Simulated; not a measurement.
# Formation energy of V_Br in KBr

A Br vacancy (V_Br) in KBr (Fm3̄m), in a supercell of 54 atoms. The total energies were computed with PBEsol. Zero on the horizontal axis is the valence edge.

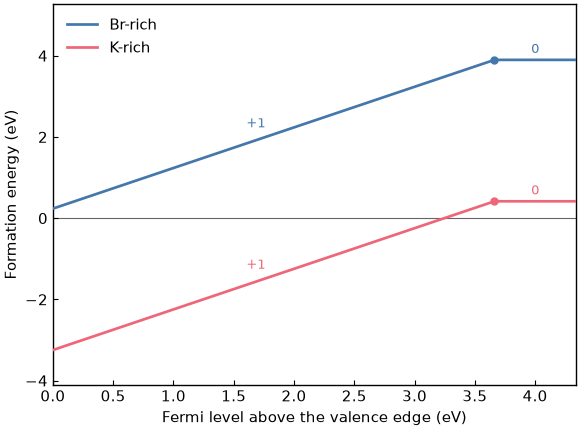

As the Fermi level rises through the gap, the lowest state goes +1 → 0. The transition level is ε(+1/0) = 3.66 eV, counted from the valence edge. Going from Br-rich to K-rich conditions lowers all formation energies by 3.48 eV and leaves the transition levels where they are. Under K-rich conditions the energy falls below zero for some positions of the Fermi level, where the crystal would take up the defect by itself. Compounds other than the host aren't considered in these limits. Charge states from +1 to −1 were run. In charge state −1 carriers would sit in a band of the host, so it is left out. The corrections for finite cell size reach 0.18 eV. The gap of 4.34 eV is that of PBEsol, which is as a rule too small; with a hybrid functional levels can move by an eV or more too.

Measured cost of this study's runs, whether or not they are used above, all on 4 threads of Arm Neoverse V1, shared host:

| run | level | formula | atoms | charge | k-mesh | cutoff | runs | wall time |
| --- | --- | --- | --- | --- | --- | --- | --- | --- |
| relaxation of atoms | PBEsol | K27Br26 | 53 | -1 | 1×1×1 | 420 eV | 1 | 70 s |
| relaxation of atoms | PBEsol, spin-polarised | K27Br26 | 53 | 0 | 1×1×1 | 420 eV | 1 | 2.3 min |
| relaxation of atoms | PBEsol | K27Br26 | 53 | +1 | 1×1×1 | 420 eV | 1 | 80 s |
| relaxation of atoms | PBEsol, spin-polarised | K27Br26 | 53 | -1 | 1×1×1 | 420 eV | 1 | 2.4 min |
| SCF and bands | PBEsol | KBr | 2 | 0 | 3×3×3 | 420 eV | 1 | 0.8 s |
| SCF, from a saved state | PBEsol | K27Br26 | 53 | -1 | 2×2×2 | 420 eV | 1 | 2.8 min |
| SCF, from a saved state | PBEsol, spin-polarised | K27Br26 | 53 | 0 | 2×2×2 | 420 eV | 3 | 5.8 to 6.1 min each |
| SCF and fields at the nuclei, from a saved state | PBEsol, spin-polarised | K27Br26 | 53 | 0 | 2×2×2 | 420 eV | 1 | 6.4 min |
| SCF, from a saved state | PBEsol | K27Br26 | 53 | +1 | 2×2×2 | 420 eV | 1 | 2.4 min |
| SCF and fields at the nuclei, from a saved state | PBEsol, spin-polarised | K27Br26 | 53 | -1 | 2×2×2 | 420 eV | 1 | 6.2 min |
| SCF and bands | PBEsol | KBr | 2 | 0 | 6×6×6 | 420 eV | 1 | 1.1 s |
| place-levels (post-processing) | PBEsol | K27Br26 | 53 | 0 | – | – | 1 | 0.47 s |

Each time is that of one step. Some steps read the files of earlier runs, which need not all be listed here.
